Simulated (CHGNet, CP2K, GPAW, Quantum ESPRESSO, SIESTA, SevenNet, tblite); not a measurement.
# SIESTA runs on I4/m (COD entry) Ti5Te4, size series (72 atoms)

Wanted: SIESTA inputs and outputs for I4/m (COD entry) Ti5Te4, size series (72 atoms), checked against a plane-wave reference.

Method: the method is named at each step, in SIESTA 5.4.2.

## (1) The structure

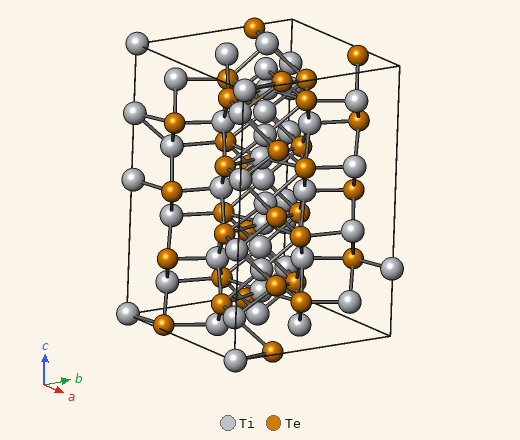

The starting structure, seen slightly off an axis (titanium light grey, tellurium orange). Bonds to atoms that aren't drawn are left out. Some periodic images of atoms are drawn too.

The cell holds 72 atoms: 40 Ti and 32 Te. Cell: a = 10.164 Å, b = 10.164 Å, c = 15.088 Å, α = 90.0°, β = 90.0°, γ = 90.0°. It derives from Ti5Te4 (I4/m (measured, COD)), repeated 1×1×4. I4/m (COD entry) Ti5Te4 (cell 10.16, 10.16, 3.772, 90, 90, 90), 1 x 1 x 4 conventional cells; every coordinate displaced by a Gaussian of 0.05 Å. Then every atom was moved at random, 0.05 Å r.m.s. a Cartesian component.

The yardstick, on the same geometry:

| Quantity | Value |
| --- | --- |
| method | Kohn-Sham DFT, PBE, SSSP efficiency 1.3.0 pseudopotentials, plane waves (Quantum ESPRESSO 7.5); sssp-pbe-1.3.0-efficiency, cutoffs 45/360 Ry, Γ point |
| r.m.s. force component | 0.703 eV/Å |
| longest force | 2.806 eV/Å |
| pressure | 1.668 GPa |
| time | 6 min on 4 MPI ranks of Arm Neoverse V1, shared host |
| CPU time | 24 min |

## (2) PBE, DZP, shift 0.01 Ry, mesh 500 Ry

Method: Kohn-Sham DFT, PBE, PseudoDojo 0.4.1 norm-conserving pseudopotentials (converted to PSML), numerical atomic orbitals (DZP), diagonalisation.

The .psml files are PseudoDojo norm-conserving potentials that we converted to this format, checked against plane waves on the same files for H, C, O, Si, Ge and Ca alone.

Input file input.fdf:

```
SystemLabel cell
NumberOfAtoms 72
NumberOfSpecies 2
%block ChemicalSpeciesLabel
  1 22 Ti
  2 52 Te
%endblock ChemicalSpeciesLabel
LatticeConstant 1.0 Ang
%block LatticeVectors
  10.16400 0.00000 0.00000
  0.00000 10.16400 0.00000
  0.00000 0.00000 15.08800
%endblock LatticeVectors
PAO.BasisSize DZP
PAO.EnergyShift 0.01 Ry
XC.Functional GGA
XC.Authors PBE
MeshCutoff 500 Ry
%block kgrid_Monkhorst_Pack
  1 0 0 0.0
  0 1 0 0.0
  0 0 1 0.0
%endblock kgrid_Monkhorst_Pack
SolutionMethod diagon
OccupationFunction FD
ElectronicTemperature 580 K
SCF.Mixer.Method Pulay
SCF.Mixer.Weight 0.05
SCF.Mixer.History 8
SCF.Mix Hamiltonian
MaxSCFIterations 300
SCF.DM.Tolerance 1e-04
SCF.H.Tolerance 1.0e-3 eV
WriteForces T
Write.HirshfeldPop T
Write.VoronoiPop T
Write.DM F
Write.H F
XML.Write F
AtomicCoordinatesFormat Fractional
%block AtomicCoordinatesAndAtomicSpecies
  0.00123 0.00591 0.00158 1
  0.50819 0.50267 0.12884 1
  0.30899 0.62561 0.99812 1
  0.68034 0.36348 0.99263 1
  0.38309 0.31610 0.00016 1
  0.61316 0.68389 0.00423 1
  0.80949 0.12551 0.11701 1
  0.18927 0.88382 0.12543 1
  0.88613 0.81083 0.12453 1
  0.11751 0.17047 0.12422 1
  0.05803 0.71761 0.00214 2
  0.94503 0.28410 0.99812 2
  0.27588 0.04575 0.00380 2
  0.71904 0.92622 0.99655 2
  0.55754 0.21713 0.11437 2
  0.43714 0.77389 0.12309 2
  0.79088 0.56505 0.12992 2
  0.21820 0.45143 0.13228 2
  0.99942 0.99588 0.24965 1
  0.49839 0.51180 0.37706 1
  0.31267 0.62420 0.24571 1
  0.69105 0.37264 0.25120 1
  0.37773 0.30556 0.24542 1
  0.62996 0.67534 0.25554 1
  0.81231 0.12193 0.36846 1
  0.17573 0.87445 0.37156 1
  0.88998 0.81173 0.38729 1
  0.11974 0.18104 0.36988 1
  0.05271 0.72575 0.25167 2
  0.94825 0.29007 0.24298 2
  0.28170 0.05191 0.24891 2
  0.71470 0.94370 0.24350 2
  0.54898 0.22641 0.37189 2
  0.43218 0.78585 0.37811 2
  0.78173 0.55172 0.37190 2
  0.22991 0.44066 0.37542 2
  0.00576 0.00712 0.49861 1
  0.48233 0.49329 0.61764 1
  0.31738 0.62447 0.49860 1
  0.69384 0.38056 0.49561 1
  0.37758 0.31499 0.50541 1
  0.62457 0.67875 0.50345 1
  0.82294 0.12408 0.62986 1
  0.19041 0.87036 0.62751 1
  0.87307 0.82124 0.62202 1
  0.12501 0.16505 0.62916 1
  0.05432 0.72203 0.49564 2
  0.94457 0.27872 0.49805 2
  0.28278 0.06451 0.49698 2
  0.71821 0.92980 0.49912 2
  0.55653 0.21047 0.62403 2
  0.43267 0.78361 0.62408 2
  0.78551 0.56451 0.62497 2
  0.21573 0.44596 0.63608 2
  0.00789 0.00120 0.74538 1
  0.50156 0.50235 0.87626 1
[... 12 atom lines left out ...]
  0.56267 0.21233 0.87735 2
  0.45204 0.78644 0.87485 2
  0.77656 0.56282 0.87387 2
  0.23011 0.43628 0.86965 2
%endblock AtomicCoordinatesAndAtomicSpecies
```

The run is started by

```bash
OMP_NUM_THREADS=1 mpirun -np 2 siesta < input.fdf > output.txt
```

Log:

```text
Version         : 5.4.2
reinit: System Name:
reinit: System Label: cell
initatom: Reading input for the pseudopotentials and atomic orbitals ----------
Species number:   1 Atomic number:   22 Label: Ti
Species number:   2 Atomic number:   52 Label: Te
Ground state valence configuration (from tables):   4s02  4p00  3d02  4f00
Ground state valence configuration (from tables):   5s02  5p04  5d00  4f00
---- Processing specs for species: Ti
GGA--PBE XC_GGA_X_PBE--XC_GGA_C_PBE pb
Semicore shell(s) with  8 electrons included in the valence for Ti
---- Processing specs for species: Te
GGA--PBE XC_GGA_X_PBE--XC_GGA_C_PBE pb
Semicore shell(s) with 10 electrons included in the valence for Te
Semicore shell(s): 3s 3p
Fallback to non-perturbative polarization scheme for Ti
Please see the manual if this is not desired in principle
Semicore shell(s): 4d
Fallback to non-perturbative polarization scheme for Te
Please see the manual if this is not desired in principle
Ti pseudopotential only contains V_ls up to l=2 -- lmxkb reset.
Te pseudopotential only contains V_ls up to l=2 -- lmxkb reset.
Using PAO.SplitTailNorm
%block ChemicalSpeciesLabel
    1   22 Ti                      # Species index, atomic number, species label
    2   52 Te                      # Species index, atomic number, species label
%endblock ChemicalSpeciesLabel
%block PAO.Basis                 # Define Basis set
Ti                    5                    # Species label, number of l-shells
 n=3   0   1                         # n, l, Nzeta
   2.839
   1.000
 n=4   0   2                         # n, l, Nzeta
   7.610      5.692
   1.000      1.000
 n=3   1   1                         # n, l, Nzeta
   3.183
   1.000
 n=4   1   1                         # n, l, Nzeta
   7.610
   1.000
 n=3   2   2                         # n, l, Nzeta
   5.233      3.462
   1.000      1.000
Te                    4                    # Species label, number of l-shells
 n=5   0   2                         # n, l, Nzeta
   5.007      3.586
   1.000      1.000
 n=5   1   2                         # n, l, Nzeta
   6.342      4.603
   1.000      1.000
 n=4   2   1                         # n, l, Nzeta
   2.914
   1.000
 n=5   2   1                         # n, l, Nzeta
   6.342
   1.000
%endblock PAO.Basis
coor:   Atomic-coordinates input format  =     Fractional
siesta: System type = bulk
initatomlists: Number of atoms, orbitals, and projectors:     72  1336  1296
siesta: ******************** Simulation parameters ****************************
Total number of electrons:   992.000000
Total ionic charge:   992.000000
 Kpoints in:            1 . Kpoints trimmed:            1
siesta: k-grid: Number of k-points = 1
siesta: k-points from Monkhorst-Pack grid
siesta: k-cutoff (effective) =     5.082 Ang
siesta: k-point supercell and displacements
siesta: k-grid:     1     0     0      0.000
siesta: k-grid:     0     1     0      0.000
siesta: k-grid:     0     0     1      0.000
                     ====================================
                        Single-point calculation
                     ====================================
outcell: Unit cell vectors (Ang):
       10.164000    0.000000    0.000000
        0.000000   10.164000    0.000000
        0.000000    0.000000   15.088000
outcell: Cell vector modules (Ang)   :   10.164000   10.164000   15.088000
outcell: Cell angles (23,13,12) (deg):     90.0000     90.0000     90.0000
outcell: Cell volume (Ang**3)        :   1558.6944
Gamma-point calculation with multiply-connected orbital pairs
Gamma-point calculation with multiply-connected orbital pairs
Folding of H and S implicitly performed
Folding of H and S implicitly performed
new_DM -- step:     1
Initializing Density Matrix...
Attempting to read DM from file... Failed...
DM filled with atomic data:
InitMesh: MESH = 144 x 144 x 216 = 4478976
InitMesh: Mesh cutoff (required, used) =   500.000   554.750 Ry
stepf: Fermi-Dirac step function
        iscf     Eharris(eV)        E_KS(eV)     FreeEng(eV)     dDmax    Ef(eV) dHmax(eV)
   scf:    1  -155506.148068  -155826.939220  -155827.442203  1.604413 -3.357563 10.072959
   scf:    2  -155886.141464  -155865.088108  -155865.654543  0.325126 -3.381131  5.107131
   scf:    3  -155881.644787  -155875.112907  -155875.672633  0.148988 -3.450168  4.224297
   scf:    4  -155881.514845  -155878.986875  -155879.556662  0.071717 -3.506028  4.271978
   scf:    5  -155887.290117  -155883.685496  -155884.256812  0.058282 -3.589965  4.058557
   scf:    6  -155896.954108  -155891.689464  -155892.299139  0.091538 -3.843619  1.918294
[...]
scf:   27  -155893.625643  -155893.625636  -155894.261844  0.000036 -3.943352  0.001743
   scf:   28  -155893.625637  -155893.625637  -155894.261844  0.000023 -3.943332  0.001528
   scf:   29  -155893.625643  -155893.625640  -155894.261846  0.000037 -3.943328  0.000969
SCF Convergence by DM+H criterion
max |DM_out - DM_in|         :     0.0000365710
max |H_out - H_in|      (eV) :     0.0009689669
SCF cycle converged after 29 iterations
Using DM_out to compute the final energy and forces
siesta: E_KS(eV) =          -155893.6256
siesta: E_KS - E_eggbox =   -155893.6256
siesta: Atomic forces (eV/Ang):
     1   -0.637627   -0.843750   -0.164104
     2   -0.497587   -0.638997   -0.033365
     3    0.518267   -0.250944   -0.206717
     4    1.148676    1.596113    0.744394
     5   -0.591522    0.334827   -0.087944
     6    0.666728   -0.806096   -0.266710
[...]
70   -1.248221   -0.029071   -0.221034
    71    0.183530   -0.699414    0.332925
    72   -0.914066    0.307912    0.749175
----------------------------------------
   Tot   -0.004886   -0.000050    0.003576
----------------------------------------
   Max    2.065850
   Res    0.750933    sqrt( Sum f_i^2 / 3N )
----------------------------------------
   Max    2.065850    constrained
Stress tensor Voigt[x,y,z,yz,xz,xy] (kbar):      -17.67       -8.34      -12.58       -0.98       -3.32        4.17
(Free)E + p*V (eV/cell)  -155881.7470
Target enthalpy (eV/cell)  -155894.2618
siesta: Program's energy decomposition (eV):
siesta: Ebs     =    -30141.821307
siesta: Eions   =    195913.768908
siesta: Ena     =     19607.415241
siesta: Ekin    =     75320.418948
siesta: Enl     =    -25075.136463
siesta: DEna    =      1139.088726
siesta: DUscf   =        25.227898
siesta: Ex      =    -29108.874868
siesta: Ec      =     -1887.996214
siesta: Exc     =    -30996.871082
siesta: Eharris =   -155893.625643
siesta: Etot    =   -155893.625640
siesta: FreeEng =   -155894.261846
siesta: Final energy (eV):
siesta:  Band Struct. =  -30141.821307
siesta:       Kinetic =   75320.418948
siesta:       Hartree =   37084.103366
siesta:         Exch. =  -29108.874868
siesta:         Corr. =   -1887.996214
siesta:   Exch.-corr. =  -30996.871082
siesta:  Ion-electron = -155833.965235
siesta:       Ion-ion =  -81467.311637
siesta:         Total = -155893.625640
siesta:         Fermi =      -3.943328
siesta: Stress tensor (static) (eV/Ang**3):
siesta:    -0.011029    0.002603   -0.002070
siesta:     0.002603   -0.005205   -0.000610
siesta:    -0.002070   -0.000610   -0.007853
siesta: Cell volume =       1558.694447 Ang**3
siesta: Pressure (static):
siesta:                Solid            Molecule  Units
siesta:           0.00008745          0.00003487  Ry/Bohr**3
siesta:           0.00802906          0.00320207  eV/Ang**3
siesta:          12.86397526          5.13028611  kBar
    Orbital volume contribution        =          60.412270 eV
    (Free)E + p_basis*V_orbitals       =     -155833.849576 eV
    (Free)Eharris+ p_basis*V_orbitals  =     -155833.849579 eV
Hirshfeld Atomic Populations:
Atom #   charge [q] valence [e]  Species
     1    -0.069208   12.069208  Ti
     2    -0.060486   12.060486  Ti
     3    -0.019829   12.019829  Ti
     4    -0.022994   12.022994  Ti
     5    -0.020149   12.020149  Ti
     6    -0.031280   12.031280  Ti
[...]
11     0.042814   15.957186  Te
    12     0.040397   15.959603  Te
    13     0.041878   15.958122  Te
    14     0.041389   15.958611  Te
    15     0.039048   15.960952  Te
    16     0.039496   15.960504  Te
[...]
--------------------
 Total    -0.000007
Voronoi Atomic Populations:
Atom #   charge [q] valence [e]  Species
[...]
62    -0.038257   12.038257  Ti
    63    -0.053424   12.053424  Ti
    64    -0.033428   12.033428  Ti
[...]
70     0.053496   15.946504  Te
    71     0.047745   15.952255  Te
    72     0.044578   15.955422  Te
--------------------
 Total    -0.000007
```

Banners, paths, timers and routine set-up lines are dropped from the logs unmarked, and long logs keep their key lines alone; longer cuts are marked.

Numbers from this run, and their distance from the reference:

* r.m.s. force component: 0.7509 eV/Å
* r.m.s. difference of force components: 97.34 meV/Å
* longest difference of force vectors: 267.2 meV/Å
* force difference over r.m.s. force: 13.85 %
* slope of forces against the reference's: 1.061
* correlation of force components: 0.9932
* pressure: 1.286 GPa
* pressure difference: -0.3819 GPa

Length of the force difference by element (eV/Å):

| element | atoms | mean | most |
| --- | --- | --- | --- |
| Te | 32 | 0.18 | 0.27 |
| Ti | 40 | 0.15 | 0.23 |

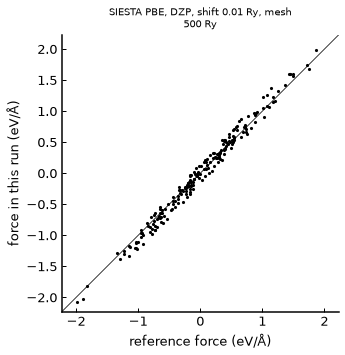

Force components against those of the reference; the line marks equality.

A closer look about Ti27, which bears the longest force: 9 atoms, nearest first, numbered in the order of the input, with positions taken from that point.

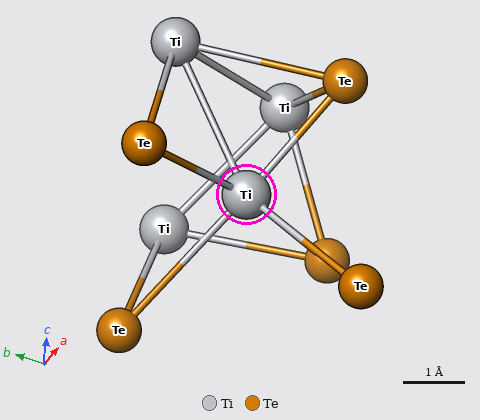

The atoms of the table, within 3.1 Å (arrows a, b, c point along x, y, z); some may hide others; the central atom is ringed.

| atom | x | y | z | distance (Å) | Hirshfeld charge (e) | Fx | Fy | Fz (eV/Å) |
| --- | --- | --- | --- | --- | --- | --- | --- | --- |
| Ti27 | 0.00 | 0.00 | 0.00 | 0.00 | -0.02 | -1.82 | 0.93 | -2.07 |
| Te47 | 1.67 | -0.91 | 1.63 | 2.51 | 0.04 | 1.42 | -1.14 | 1.98 |
| Te50 | -1.75 | 1.20 | 1.69 | 2.71 | 0.03 | -0.30 | 1.59 | -0.23 |
| Te29 | 1.65 | -0.87 | -2.05 | 2.77 | 0.04 | 0.48 | -1.23 | -0.44 |
| Ti37 | 1.18 | 1.99 | 1.68 | 2.85 | -0.06 | -0.58 | -0.97 | 0.07 |
| Te35 | -1.10 | -2.64 | -0.23 | 2.87 | 0.04 | 0.84 | 0.37 | 0.78 |
| Ti26 | 2.90 | 0.64 | -0.24 | 2.98 | -0.03 | 0.64 | 0.76 | 0.44 |
| Ti19 | 1.11 | 1.87 | -2.08 | 3.01 | -0.07 | -0.32 | 0.94 | -0.04 |
| Te32 | -1.78 | 1.34 | -2.17 | 3.11 | 0.04 | 0.23 | -0.34 | 0.53 |

Forces lie 14 % from the reference's.

## (3) PBE, DZP, shift 0.01 Ry, mesh 200 Ry

Method: Kohn-Sham DFT, PBE, PseudoDojo 0.4.1 norm-conserving pseudopotentials (converted to PSML), numerical atomic orbitals (DZP), diagonalisation.

input.fdf: that of step 2 with these lines changed.

```diff
@@ -17,3 +17,3 @@
 XC.Authors PBE
-MeshCutoff 500 Ry
+MeshCutoff 200 Ry
 %block kgrid_Monkhorst_Pack
```

Log:

```text
Version         : 5.4.2
reinit: System Name:
reinit: System Label: cell
initatom: Reading input for the pseudopotentials and atomic orbitals ----------
Species number:   1 Atomic number:   22 Label: Ti
Species number:   2 Atomic number:   52 Label: Te
Ground state valence configuration (from tables):   4s02  4p00  3d02  4f00
Ground state valence configuration (from tables):   5s02  5p04  5d00  4f00
---- Processing specs for species: Ti
GGA--PBE XC_GGA_X_PBE--XC_GGA_C_PBE pb
Semicore shell(s) with  8 electrons included in the valence for Ti
[... lines left out ...]
stepf: Fermi-Dirac step function
        iscf     Eharris(eV)        E_KS(eV)     FreeEng(eV)     dDmax    Ef(eV) dHmax(eV)
[... lines left out ...]
SCF Convergence by DM+H criterion
[... lines left out ...]
SCF cycle converged after 29 iterations
[... lines left out ...]
   Max    2.066038
[... lines left out ...]
   Max    2.066038    constrained
Stress tensor Voigt[x,y,z,yz,xz,xy] (kbar):      -18.72       -9.42      -13.17       -0.99       -3.32        4.17
[... lines left out ...]
siesta: FreeEng =   -155894.785401
[... lines left out ...]
siesta:       Ion-ion =  -81467.311329
siesta:         Total = -155894.149255
siesta:         Fermi =      -3.943475
siesta: Stress tensor (static) (eV/Ang**3):
siesta:    -0.011683    0.002603   -0.002072
siesta:     0.002602   -0.005879   -0.000617
siesta:    -0.002072   -0.000617   -0.008222
siesta: Cell volume =       1558.694447 Ang**3
siesta: Pressure (static):
siesta:                Solid            Molecule  Units
siesta:           0.00009361          0.00004092  Ry/Bohr**3
siesta:           0.00859474          0.00375751  eV/Ang**3
siesta:          13.77029152          6.02019525  kBar
    Orbital volume contribution        =          60.412270 eV
    (Free)E + p_basis*V_orbitals       =     -155834.373131 eV
    (Free)Eharris+ p_basis*V_orbitals  =     -155834.373134 eV
Hirshfeld Atomic Populations:
Atom #   charge [q] valence [e]  Species
     1    -0.069212   12.069212  Ti
     2    -0.060481   12.060481  Ti
     3    -0.019786   12.019786  Ti
[...]
11     0.042777   15.957223  Te
    12     0.040352   15.959648  Te
    13     0.041823   15.958177  Te
[...]
--------------------
 Total    -0.000008
Voronoi Atomic Populations:
Atom #   charge [q] valence [e]  Species
[...]
63    -0.052466   12.052466  Ti
    64    -0.033246   12.033246  Ti
[...]
71     0.047626   15.952374  Te
    72     0.044452   15.955548  Te
--------------------
 Total    -0.000009
```

Numbers from this run, and their distance from the reference:

```
r.m.s. force component                          : 0.7507 eV/Å
r.m.s. difference of force components           : 97.07 meV/Å
longest difference of force vectors             : 268.5 meV/Å
force difference over r.m.s. force              : 13.81 %
slope of forces against the reference's         : 1.06
correlation of force components                 : 0.9932
pressure                                        : 1.377 GPa
pressure difference                             : -0.2913 GPa
energy less the same-level run's                : -7.272 meV/atom
r.m.s. force difference from the same-level run : 2.077 meV/Å
```

Against the first run (14 %), the force difference from the reference is 14 %: the change moves forces by 2.1 meV/Å r.m.s., so most of the difference comes from elsewhere.

## (4) The ladder

Differences are against the plane-wave reference, forces as r.m.s. over components; share is that over the reference's r.m.s. force, slope the least-squares factor from reference forces to these. Total energies of different programs have different zeros and aren't compared.

| run | Δ force, r.m.s. (meV/Å) | share (%) | slope | Δ pressure (GPa) | cores | CPU time | memory (GiB) |
| --- | --- | --- | --- | --- | --- | --- | --- |
| reference | - | - | - | - | 4 | 24 min | 3.9 |
| SIESTA PBE, DZP, shift 0.01 Ry, mesh 500 Ry | 97.3 | 13.8 | 1.061 | -0.382 | 2 | - | - |
| SIESTA PBE, DZP, shift 0.01 Ry, mesh 200 Ry | 97.1 | 13.8 | 1.060 | -0.291 | 2 | - | - |

CPU time is summed over cores on a shared host, where runs went side by side, so it is rough. Memory under MPI is the largest rank's times the ranks.

Within one program, basis, potentials and functional, energies share a zero. Each run against its twin at the usual cutoff or grid and solver:

| run | twin | Δ energy (meV/atom) | Δ force, r.m.s. (meV/Å) |
| --- | --- | --- | --- |
| SIESTA PBE, DZP, shift 0.01 Ry, mesh 200 Ry | DZP, shift 0.01 Ry, mesh 500 Ry | -7.27 | 2.08 |

A second geometry, displaced anew (every atom was moved at random, 0.08 Å r.m.s. a Cartesian component), gives an energy difference that all programs can be tested on. The reference puts it at 39.91 meV/atom.

| run | energy less the first geometry's (meV/atom) | error (meV/atom) | force share at the second geometry (%) |
| --- | --- | --- | --- |
| SIESTA PBE, DZP, shift 0.01 Ry, mesh 500 Ry | 42.89 | 2.98 | 10.6 |
| SIESTA PBE, DZP, shift 0.01 Ry, mesh 200 Ry | 42.89 | 2.97 | 10.6 |

Further runs of this program without a result: SIESTA PBE, SZ, shift 0.01 Ry, mesh 500 Ry (cut off at its time limit).

## (5) What came out

- nearest in forces: a tie at 14 % of 2 runs: SIESTA PBE, DZP, shift 0.01 Ry, mesh 500 Ry; SIESTA PBE, DZP, shift 0.01 Ry, mesh 200 Ry

What this shows: The PBE runs in local orbitals differ by 14 % in each run; basis, grid and potentials can all enter. All runs miss the energy difference between the two geometries, 39.9 meV/atom in the reference, by about 3.0 meV/atom. The potentials hold different valence shells: 672 electrons in the reference, 992 in SIESTA; this bears on differences. The reference's pressure holds the uncorrected Pulay stress of its 45 Ry basis, so small pressure differences, and their order, may be the reference's own error. The reference's pressure of 1.7 GPa belongs to a cell and atoms that aren't relaxed at this level. The runs have no spin polarisation, so any moments at edges, vacancies or dangling bonds can't form. The electronic-structure runs sample only Γ, in a cell whose shortest periodic width is 10 Å, which is coarse for a cell with partly filled levels. Spin–orbit coupling is left out, which matters for the levels of the heavy elements.

[Also dropped from logs without a mark: logging warnings of Python, and SIESTA's first energy breakdown and zero terms.]

[Logs are printed without paths, hosts, clocks, repeated set-up lines and the standing remarks that a program may print on its own settings, such as how far it seeks lower states.]

[Hosts, paths, dates, database ids (printed as entryN), source tags and the programs' standing remarks are cut or masked in the printed files.]
